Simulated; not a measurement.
# TiAu: which magnetic order is lowest

Does TiAu prefer parallel or opposed moments?

Calculated with an electronic-structure code; PBE; plane-wave spin-polarised DFT, collinear, default PAW files, self-consistent single point.

**Measured values to reproduce.**

For TiAu, orthorhombic Pmma (arc-melted polycrystal), “Novel Itinerant Antiferromagnet TiAu” (2014, arxiv:1409.0811) gives, by neutron diffraction: moment (ordered moment per Ti, spin assumed perpendicular to b) 0.15 μB [estimated from a weak magnetic peak seen in a difference pattern, with an assumed spin …].

### 1. Set-up

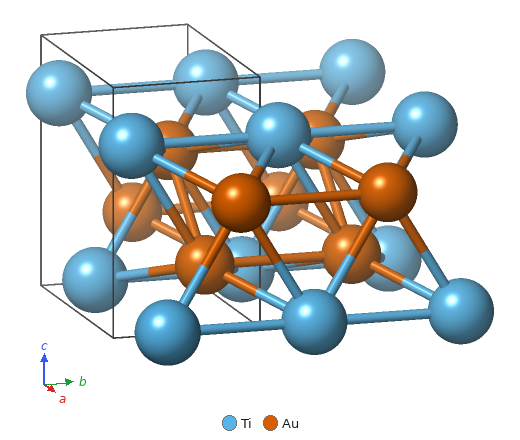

Start, viewed slightly off an axis; titanium blue, gold orange. 2×2×1 cells are drawn. Some periodic images of atoms are drawn too.

### 2. Start 1: ferro ++

The first start has every moment pointing the same way.

The input, input.yaml:

```yaml
crystal:
  lattice:
    - [4.61507137, 0.0, 0.0]
    - [0.0, 2.9551944, 0.0]
    - [0.0, 0.0, 4.947513]
  atoms:
    - { symbol: Ti, position: [0.25, 0.0, 0.82019051], spin: 1.0 }
    - { symbol: Ti, position: [0.75, 0.0, 0.17980949], spin: 1.0 }
    - { symbol: Au, position: [0.25, 0.5, 0.32411048] }
    - { symbol: Au, position: [0.75, 0.5, 0.67588952] }
magnetization:
  spin_polarized: true
kpoints:
  mp_grid: { grid: [10, 16, 10] }
hamiltonian:
  xc: pbe
scf:
  occupations: { method: fermi_dirac, width: 0.1 }
checkpoint:
  write: ground.run
  compress: false
  write_wavefunctions: false
  write_every: 100000
```

Launch:

```bash
dft run input.yaml --threads 2 --pin off --max-ram 5120MiB --backend cpu --events-out ev --progress --plain --runs-dir out
```

Numbers of over 12 decimals in the logs are rounded to 6 here.

The program printed:

```text
Engine: dft, aarch64-unknown-linux-gnu
Pseudopotentials: kind: paw
Pseudopotential: Ti, paw, valence charge 12, recommended cutoff 420 eV (normal), Ti.paw
Pseudopotential: Au, paw, valence charge 19, recommended cutoff 420 eV (normal), Au.paw
Functional definition: PBE
  parameter kappa = 0.804
  parameter beta = 0.066725
  exchange = pbe_x(kappa = kappa, mu = beta*pi^2/3)
  correlation = pbe_c(beta = beta)
Crystal: 4 atoms, lattice volume = 67.476 Å³
Basis set: ecut = 420 eV, 1311 PW (Γ)
Bands: 39, of which v1, the nominal top of the filled ones, is band 31 counted from 1 (30 counted from 0)
Symmetry: 8 space group operations
Space group: Pmma (ITA 51), of the structure as read, at distance tolerance 4.1e-5 Å
Magnetic group: BNS 51.289 (UNI 387), of the structure as read, at distance tolerance 4.1e-5 Å
k-points: 324 of 1600
Non-local potential: Ti, projectors of the file, l = 0: 3, l = 1: 2, l = 2: 3, l = 3: 1
Non-local potential: Au, projectors of the file, l = 0: 3, l = 1: 2, l = 2: 2, l = 3: 1
PAW form: soft (Blöchl's): semilocal exchange-correlation on the pseudo side does not see the compensation charge
PAW one-centre angular grid: Ti, 590 points (default); XC on 64 Gauss nodes
PAW one-centre angular grid: Au, 590 points (default); XC on 64 Gauss nodes
Initial density: superposition of atomic densities (chi_scale 0.1, normalization cell, long waves kept (reshape's long-wave potential 0.01 eV rms))
Starting moments: Σ|m| = 2 μB on 2 of 4 sites
Initial wavefunctions: pseudopotential atomic-orbital guess
Functional: x = pbe(κ = 0.804, μ = 0.219515), c = pbe(β = 0.066725)
SCF iter   1: F=—  HF=-31309.745085 eV  |F-HF|=—  |Δ(HF+E_count)|=         —  Δρ=1.60e-1 (↑1.33e-1 ↓1.60e-1)  dr2=1.10e2  dr2_m=6.13e-1  M=0.273 μB ∫|m|=0.515 μB  β_m=0.30  ethr=3.10e-3  ⟨swp⟩=3.8  Hψ=75743  notcnv=0
Mixer restart at iter 1: flushing history
preconditioner: auto → Kerker (q_TF=auto, 2.690 Å⁻¹)  [metal: Δε(μ)=0.001 eV  Ē_g=4.851 eV  σ=0.100 eV  W_gap=0.00  n_scr=20 (ndim 8)  ℏωp=24.8 eV  f_vac=0.000  D(μ)=3.41/eV (n_scr^D=38)]
spin=Collinear: Kerker preconditioning applied to the charge; magnetization (m = ρ↑ − ρ↓) channel mixes plain (no charge-response kernel on spin).
SCF iter   2: F=—  HF=-31302.782550 eV  |F-HF|=—  |Δ(HF+E_count)|=    6.96e0  Δρ=6.59e-2 (↑5.42e-2 ↓6.59e-2)  dr2=2.18e1  dr2_m=1.89e-1  M=0.638 μB ∫|m|=0.718 μB  β_m=0.39  ethr=3.10e-3  ⟨swp⟩=3.1  Hψ=59885  notcnv=0  defer=1
SCF iter   3: F=—  HF=-31299.638745 eV  |F-HF|=—  |Δ(HF+E_count)|=    3.14e0  Δρ=1.97e-2 (↑1.97e-2 ↓1.73e-2)  dr2=1.57e0  dr2_m=2.16e-2  M=0.943 μB ∫|m|=0.958 μB  β_m=0.66  ethr=3.10e-3  ⟨swp⟩=2.9  Hψ=47547  notcnv=0
SCF iter   4: F=—  HF=-31299.592529 eV  |F-HF|=—  |Δ(HF+E_count)|=   4.62e-2  Δρ=1.19e-2 (↑6.95e-3 ↓1.19e-2)  dr2=2.60e-1  dr2_m=1.23e-2  M=1.229 μB ∫|m|=1.243 μB  β_m=0.66  ethr=2.53e-3  ⟨swp⟩=2.2  Hψ=55878  notcnv=0
SCF iter   5: F=—  HF=-31299.652376 eV  |F-HF|=—  |Δ(HF+E_count)|=   5.98e-2  Δρ=7.80e-3 (↑4.05e-3 ↓7.80e-3)  dr2=6.19e-2  dr2_m=1.51e-2  M=1.386 μB ∫|m|=1.403 μB  β_m=0.83  ethr=4.20e-4  ⟨swp⟩=2.1  Hψ=34080  notcnv=0
SCF iter   6: F=—  HF=-31299.659433 eV  |F-HF|=—  |Δ(HF+E_count)|=   7.06e-3  Δρ=4.84e-3 (↑4.84e-3 ↓2.79e-3)  dr2=5.61e-2  dr2_m=1.98e-3  M=1.704 μB ∫|m|=1.732 μB  β_m=0.91  ethr=9.98e-5  ⟨swp⟩=2.2  Hψ=46393  notcnv=0
SCF iter   7: F=—  HF=-31299.660228 eV  |F-HF|=—  |Δ(HF+E_count)|=   7.95e-4  Δρ=1.47e-3 (↑1.47e-3 ↓1.06e-3)  dr2=5.74e-3  dr2_m=1.91e-4  M=1.765 μB ∫|m|=1.796 μB  β_m=0.91  ethr=9.05e-5  ⟨swp⟩=1.9  Hψ=30814  notcnv=0
SCF iter   8: F=—  HF=-31299.660218 eV  |F-HF|=—  |Δ(HF+E_count)|=   9.77e-6  Δρ=2.73e-4 (↑2.44e-4 ↓2.73e-4)  dr2=1.55e-4  dr2_m=1.98e-5  M=1.787 μB ∫|m|=1.819 μB  β_m=0.95  ethr=9.25e-6  ⟨swp⟩=2.3  Hψ=37855  notcnv=0
SCF iter   9: F=—  HF=-31299.660262 eV  |F-HF|=—  |Δ(HF+E_count)|=   4.34e-5  Δρ=1.54e-4 (↑1.54e-4 ↓8.50e-5)  dr2=9.08e-6  dr2_m=7.46e-6  M=1.793 μB ∫|m|=1.825 μB  β_m=0.98  ethr=2.51e-7  ⟨swp⟩=2.0  Hψ=38287  notcnv=0
SCF iter  10: F=—  HF=-31299.660268 eV  |F-HF|=—  |Δ(HF+E_count)|=   5.71e-6  Δρ=2.28e-5 (↑1.86e-5 ↓2.28e-5)  dr2=1.14e-6  dr2_m=8.35e-8  M=1.798 μB ∫|m|=1.830 μB  β_m=0.99  ethr=1.47e-8  ⟨swp⟩=2.0  Hψ=41464  notcnv=0
SCF iter  11: F=—  HF=-31299.660268 eV  |F-HF|=—  |Δ(HF+E_count)|=   1.10e-8  Δρ=1.34e-5 (↑7.06e-6 ↓1.34e-5)  dr2=8.57e-8  dr2_m=5.64e-8  M=1.797 μB ∫|m|=1.828 μB  β_m=0.96  ethr=1.84e-9  ⟨swp⟩=2.0  Hψ=39457  notcnv=0
SCF iter  12: F=—  HF=-31299.660268 eV  |F-HF|=—  |Δ(HF+E_count)|=   3.38e-8  Δρ=1.19e-6 (↑9.13e-7 ↓1.19e-6)  dr2=3.13e-9  dr2_m=1.51e-10  M=1.797 μB ∫|m|=1.829 μB  β_m=0.98  ethr=1.38e-10  ⟨swp⟩=2.0  Hψ=41403  notcnv=0
SCF iter  13: F=-31299.660268 eV  HF=-31299.660268 eV  |F-HF|=3.89e-10  |Δ(HF+E_count)|=  4.04e-10  Δρ=7.16e-7 (↑5.50e-7 ↓7.16e-7)  dr2=7.12e-10  dr2_m=1.23e-10  M=1.797 μB ∫|m|=1.829 μB  ethr=5.05e-12  ⟨swp⟩=1.0  Hψ=66090  notcnv=0
SCF 1 converged in 13 iterations: F = -31299.660268 eV  dr2 = 7.12e-10
  greatest PAW one-centre occupation: 1.000 electrons in one spin orbital (limit 2), on the Au atom at site 3 (counted from 0), in its partial waves of l = 0
SCF converged after 13 iterations
Magnetization: 1.7970 μB (31.8985 up, 30.1015 down)
Absolute magnetization: 1.8295 μB (∫|ρ↑−ρ↓|, with the PAW one-centre terms)
Spin contamination: 0.0366 ħ² per cell (⟨S²⟩ above its minimum at these occupations)
Per-site moments (μB) at R_I (Å): [(0.712623, 1.168017), (0.712623, 1.168017), (0.030408, 1.168017), (0.030408, 1.168017)]
Free energy (F): -31299.660268 eV
Harris-Foulkes:  -31299.660268 eV  (|F-HF|=3.89e-10)
Internal energy: -31299.541287 eV  (E = F + TS)
E sigma→0 (E₀):  -31299.600777 eV
Entropy (-TS):   -0.118980 eV (-29.745 meV/atom)
Fermi energy:    17.689767 eV
--- Per-component energies (eV) ---
  E_band       = -773.315308
  E_kinetic    = 1752.322498
  E_local      = -5304.987736  (includes V_loc(G=0)·N_el)
  E_nonlocal   = 158.143792
  E_hartree    = 2239.448660
  E_xc         = -653.845446
  E_vxc        = -798.280337  (∫ρ·V_xc dr)
  E_paw        = -21504.730439  (= ΣΔE_a)
  E_vpaw       = -1059.412838  (= ΣTr[D̂ρ^β])
  E_aug_tail   = 0.003122  (compensation charges beyond the density's cutoff)
  E_ewald      = -7985.895738
  E_smearing   = -0.118980  (= −TS)
  E_closure    = 0.000000  (closes the sum)
  Σ components = -31299.660268   (vs F -31299.660268, Δ=0.00e0)
```

The job ended after 64 s (2 threads of Arm Neoverse V2, shared host; peak memory 1.2 GiB).

The column dr2 measures how far the density is from self-consistency, as an energy; F and HF (Harris–Foulkes) agree once it is small.

Site moment by atom:

```csv
atom,site moment (μB)
Ti1,0.713
Ti2,0.713
Au3,0.030
Au4,0.030
```

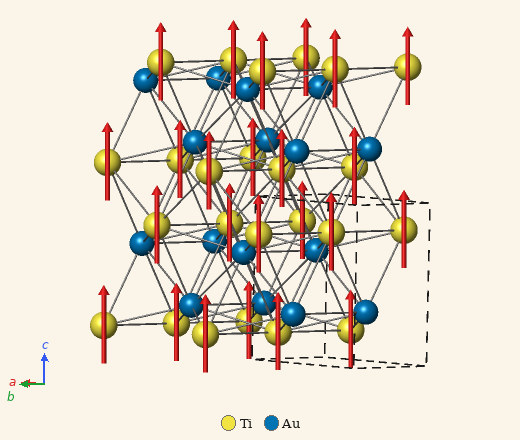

Site moment as arrows, the longest 0.713 μB. Up and down stand for the sign. Arrows give size and sign along the axis of quantisation, drawn up and down the page. 2×2×2 cells are drawn. Some periodic images of atoms are drawn too.

The run ends ferromagnetic, with moments up to 0.713 μB.

### 3. Start 2: antiferro q=(0,1/2,0) +−−+

Wavevectors q are in fractions of the reciprocal vectors of the first cell as typed.

Now an order with opposed moments, at the same cutoff and smearing.

This order needs a doubled cell of 8 atoms.

input.yaml, the sections that differ from step 2:

```yaml
crystal:
  lattice:
    - [4.61507137, 0.0, 0.0]
    - [0.0, 5.9103888, 0.0]
    - [0.0, 0.0, 4.947513]
  atoms:
    - { symbol: Ti, position: [0.25, 0.0, 0.82019051], spin: 1.0 }
    - { symbol: Ti, position: [0.25, 0.5, 0.82019051], spin: -1.0 }
    - { symbol: Ti, position: [0.75, 0.0, 0.17980949], spin: -1.0 }
    - { symbol: Ti, position: [0.75, 0.5, 0.17980949], spin: 1.0 }
    - { symbol: Au, position: [0.25, 0.25, 0.32411048] }
    - { symbol: Au, position: [0.25, 0.75, 0.32411048] }
    - { symbol: Au, position: [0.75, 0.25, 0.67588952] }
    - { symbol: Au, position: [0.75, 0.75, 0.67588952] }
kpoints:
  mp_grid: { grid: [10, 8, 10] }
# magnetization, hamiltonian, scf, checkpoint: as in step 2
```

The program printed:

```text
Engine: dft, aarch64-unknown-linux-gnu
Pseudopotentials: kind: paw
Pseudopotential: Ti, paw, valence charge 12, recommended cutoff 420 eV (normal), Ti.paw
Pseudopotential: Au, paw, valence charge 19, recommended cutoff 420 eV (normal), Au.paw
Functional definition: PBE
  parameter kappa = 0.804
  parameter beta = 0.066725
  exchange = pbe_x(kappa = kappa, mu = beta*pi^2/3)
  correlation = pbe_c(beta = beta)
Crystal: 8 atoms, lattice volume = 134.953 Å³
Basis set: ecut = 420 eV, 2649 PW (Γ)
Bands: 77, of which v1, the nominal top of the filled ones, is band 62 counted from 1 (61 counted from 0)
Symmetry: 8 space group operations
Space group: Pmmn (ITA 59), of the structure as read, at distance tolerance 5.1e-5 Å
Magnetic group: BNS 59.412 (UNI 510), of the structure as read, at distance tolerance 5.1e-5 Å
k-points: 180 of 800
Non-local potential: Ti, projectors of the file, l = 0: 3, l = 1: 2, l = 2: 3, l = 3: 1
Non-local potential: Au, projectors of the file, l = 0: 3, l = 1: 2, l = 2: 2, l = 3: 1
PAW form: soft (Blöchl's): semilocal exchange-correlation on the pseudo side does not see the compensation charge
PAW one-centre angular grid: Ti, 590 points (default); XC on 64 Gauss nodes
PAW one-centre angular grid: Au, 590 points (default); XC on 64 Gauss nodes
Initial density: superposition of atomic densities (chi_scale 0.1, normalization cell, long waves kept (reshape's long-wave potential 0.01 eV rms))
Starting moments: Σ|m| = 4 μB on 4 of 8 sites
Starting magnetic order: antiferromagnet; a translation exchanges its spin sublattices: spin-degenerate at every k-point
Initial wavefunctions: pseudopotential atomic-orbital guess
Functional: x = pbe(κ = 0.804, μ = 0.219515), c = pbe(β = 0.066725)
SCF iter   1: F=—  HF=-62618.479746 eV  |F-HF|=—  |Δ(HF+E_count)|=         —  Δρ=1.48e-1 (↑1.48e-1 ↓1.48e-1)  dr2=2.23e2  dr2_m=1.30e0  M=0.000 μB ∫|m|=0.735 μB  β_m=0.30  ethr=3.10e-3  ⟨swp⟩=3.5  Hψ=39498  notcnv=0
Mixer restart at iter 1: flushing history
preconditioner: auto → Kerker (q_TF=auto, 2.690 Å⁻¹)  [metal: Δε(μ)=0.004 eV  Ē_g=4.778 eV  σ=0.100 eV  W_gap=0.01  n_scr=38 (ndim 8)  ℏωp=24.8 eV  f_vac=0.000  D(μ)=6.69/eV (n_scr^D=60)]
spin=Collinear: Kerker preconditioning applied to the charge; magnetization (m = ρ↑ − ρ↓) channel mixes plain (no charge-response kernel on spin).
SCF iter   2: F=—  HF=-62605.574753 eV  |F-HF|=—  |Δ(HF+E_count)|=    1.29e1  Δρ=6.17e-2 (↑6.17e-2 ↓6.17e-2)  dr2=4.38e1  dr2_m=5.65e-1  M=0.000 μB ∫|m|=0.866 μB  β_m=0.39  ethr=3.10e-3  ⟨swp⟩=3.3  Hψ=32208  notcnv=0
SCF iter   3: F=—  HF=-62599.193253 eV  |F-HF|=—  |Δ(HF+E_count)|=    6.38e0  Δρ=2.09e-2 (↑2.09e-2 ↓2.09e-2)  dr2=3.11e0  dr2_m=1.48e-1  M=0.000 μB ∫|m|=0.722 μB  β_m=0.66  ethr=3.10e-3  ⟨swp⟩=3.2  Hψ=25942  notcnv=0
SCF iter   4: F=—  HF=-62599.097855 eV  |F-HF|=—  |Δ(HF+E_count)|=   9.54e-2  Δρ=9.05e-3 (↑9.05e-3 ↓9.05e-3)  dr2=5.10e-1  dr2_m=1.06e-2  M=0.000 μB ∫|m|=0.234 μB  β_m=0.66  ethr=2.51e-3  ⟨swp⟩=2.3  Hψ=30216  notcnv=0
SCF iter   5: F=—  HF=-62599.196529 eV  |F-HF|=—  |Δ(HF+E_count)|=   9.87e-2  Δρ=3.74e-3 (↑3.74e-3 ↓3.74e-3)  dr2=1.08e-1  dr2_m=2.01e-3  M=0.000 μB ∫|m|=0.123 μB  β_m=0.83  ethr=4.11e-4  ⟨swp⟩=2.6  Hψ=20919  notcnv=0  defer=1
SCF iter   6: F=—  HF=-62599.181639 eV  |F-HF|=—  |Δ(HF+E_count)|=   1.49e-2  Δρ=1.77e-3 (↑1.77e-3 ↓1.77e-3)  dr2=2.75e-2  dr2_m=2.75e-4  M=0.000 μB ∫|m|=0.038 μB  β_m=0.92  ethr=8.71e-5  ⟨swp⟩=2.0  Hψ=23753  notcnv=0
SCF iter   7: F=—  HF=-62599.183791 eV  |F-HF|=—  |Δ(HF+E_count)|=   2.15e-3  Δρ=6.73e-4 (↑6.73e-4 ↓6.73e-4)  dr2=4.46e-3  dr2_m=3.63e-5  M=0.000 μB ∫|m|=0.013 μB  β_m=0.96  ethr=2.22e-5  ⟨swp⟩=1.9  Hψ=15515  notcnv=0
SCF iter   8: F=—  HF=-62599.183561 eV  |F-HF|=—  |Δ(HF+E_count)|=   2.30e-4  Δρ=1.06e-4 (↑1.06e-4 ↓1.06e-4)  dr2=1.07e-4  dr2_m=7.78e-7  M=0.000 μB ∫|m|=0.002 μB  β_m=0.98  ethr=3.60e-6  ⟨swp⟩=2.1  Hψ=18963  notcnv=0  defer=1
SCF iter   9: F=—  HF=-62599.183552 eV  |F-HF|=—  |Δ(HF+E_count)|=   8.87e-6  Δρ=2.36e-5 (↑2.36e-5 ↓2.36e-5)  dr2=4.30e-6  dr2_m=3.01e-8  M=0.000 μB ∫|m|=0.000 μB  β_m=0.99  ethr=8.63e-8  ⟨swp⟩=2.0  Hψ=19038  notcnv=0
SCF iter  10: F=—  HF=-62599.183552 eV  |F-HF|=—  |Δ(HF+E_count)|=   2.45e-7  Δρ=3.55e-6 (↑3.55e-6 ↓3.55e-6)  dr2=6.64e-8  dr2_m=2.15e-10  M=0.000 μB ∫|m|=0.000 μB  β_m=0.99  ethr=3.47e-9  ⟨swp⟩=2.0  Hψ=19791  notcnv=0
SCF iter  11: F=-62599.183552 eV  HF=-62599.183552 eV  |F-HF|=6.18e-9  |Δ(HF+E_count)|=   3.00e-9  Δρ=1.27e-6 (↑1.27e-6 ↓1.27e-6)  dr2=7.33e-9  dr2_m=2.36e-11  M=0.000 μB ∫|m|=0.000 μB  ethr=5.36e-11  ⟨swp⟩=1.0  Hψ=39500  notcnv=0
SCF 1 converged in 11 iterations: F = -62599.183552 eV  dr2 = 7.33e-9
[...]
```

The job ended after 3.5 min (2 threads; peak memory 3.3 GiB).

The run was cut off at the time limit after its SCF loop had closed; no result of it is taken.

### 4. Start 3: antiferro q=(0,1/2,0) +−+−

The density is converged from the given moments; the state reached depends on that start.

The cell is doubled to 8 atoms to hold this order.

Changes to input.yaml since step 3:

```diff
@@ -8,4 +8,4 @@
     - { symbol: Ti, position: [0.25, 0.5, 0.82019051], spin: -1.0 }
-    - { symbol: Ti, position: [0.75, 0.0, 0.17980949], spin: -1.0 }
-    - { symbol: Ti, position: [0.75, 0.5, 0.17980949], spin: 1.0 }
+    - { symbol: Ti, position: [0.75, 0.0, 0.17980949], spin: 1.0 }
+    - { symbol: Ti, position: [0.75, 0.5, 0.17980949], spin: -1.0 }
     - { symbol: Au, position: [0.25, 0.25, 0.32411048] }
```

The program printed:

```text
[...]
Crystal: 8 atoms, lattice volume = 134.953 Å³
Basis set: ecut = 420 eV, 2649 PW (Γ)
Bands: 77, of which v1, the nominal top of the filled ones, is band 62 counted from 1 (61 counted from 0)
Symmetry: 8 space group operations
[...]
k-points: 180 of 800
[...]
Starting moments: Σ|m| = 4 μB on 4 of 8 sites
[...]
Free energy (F): -62599.297931 eV
[...]
Internal energy: -62599.028038 eV  (E = F + TS)
E sigma→0 (E₀):  -62599.162984 eV
Entropy (-TS):   -0.269892 eV (-33.737 meV/atom)
Fermi energy:    17.666078 eV
[...]
[key lines of the parts left out:]
SCF converged after 12 iterations
Magnetization: 0.0000 μB (62.0000 up, 62.0000 down)
```

The job ended after 2 min (2 threads; peak memory 2.1 GiB).

Site moment by atom:

| atom | site moment (μB) |
| --- | --- |
| Ti1 | 0.574 |
| Ti2 | -0.574 |
| Ti3 | 0.574 |
| Ti4 | -0.574 |
| Au5 | 0.000 |
| Au6 | 0.000 |
| Au7 | 0.000 |
| Au8 | 0.000 |

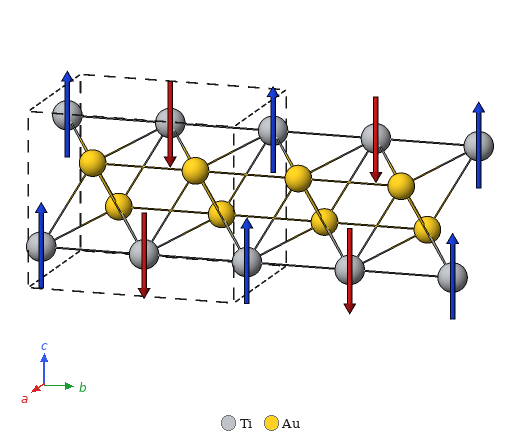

Site moment as arrows, the longest 0.574 μB. Up and down stand for the sign. Arrows give size and sign along the axis of quantisation, drawn up and down the page. The two directions have two colours. 1×2×1 cells are drawn. Some periodic images of atoms are drawn too.

The run ends antiferromagnetic, with moments up to 0.574 μB, 2.83 meV an atom above the first run in free energy.

(Part 1 of 2 ends here.)

[Logs and program files are shortened in this print: banners, set-up blocks, solver, clock and traceback lines can be left out without a mark of their own.]

[Logs are printed without paths, hosts, clocks, repeated set-up lines and the standing remarks that a program may print on its own settings, such as how far it seeks lower states.]

[Hosts, paths, dates, database ids (printed as entryN), source tags and the programs' standing remarks are cut or masked in the printed files.]

[Where a cell is said to come from a database of computed structures, the database is the Materials Project.]
